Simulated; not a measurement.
# Lattice vibrations of MgTl along high-symmetry lines

MgTl, cubic, space group Pm3̄m (No. 221), with a = 3.622 Å. The phonons were computed with PBEsol by linear response on a 4 × 4 × 4 mesh of wavevectors, at the computed lattice constants. Acoustic and optical branches have colours of their own. The density of states beside it is slightly smoothed.

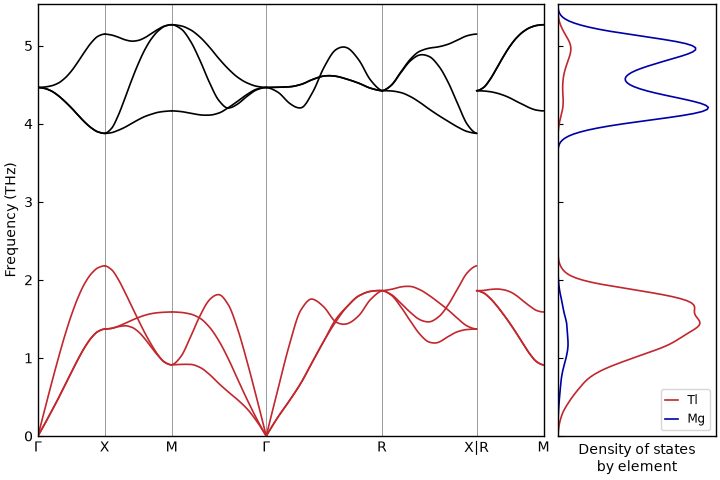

The top of the dispersion is 5.27 THz, reached at M. Between 2.18 and 3.88 THz there are no modes; this gap parts the acoustic from the optical branches. Under the gap Tl carries about 95 % of the kinetic energy, over it Mg carries about 95 %. The zero-point energy comes to 18.4 meV per atom.

The run (DFPT phonons, PBEsol, MgTl, 2 atoms, k-mesh 12×12×12, cutoff 420 eV, q-mesh 4×4×4) took 4.7 min on 4 threads of Arm Neoverse V2, shared host.
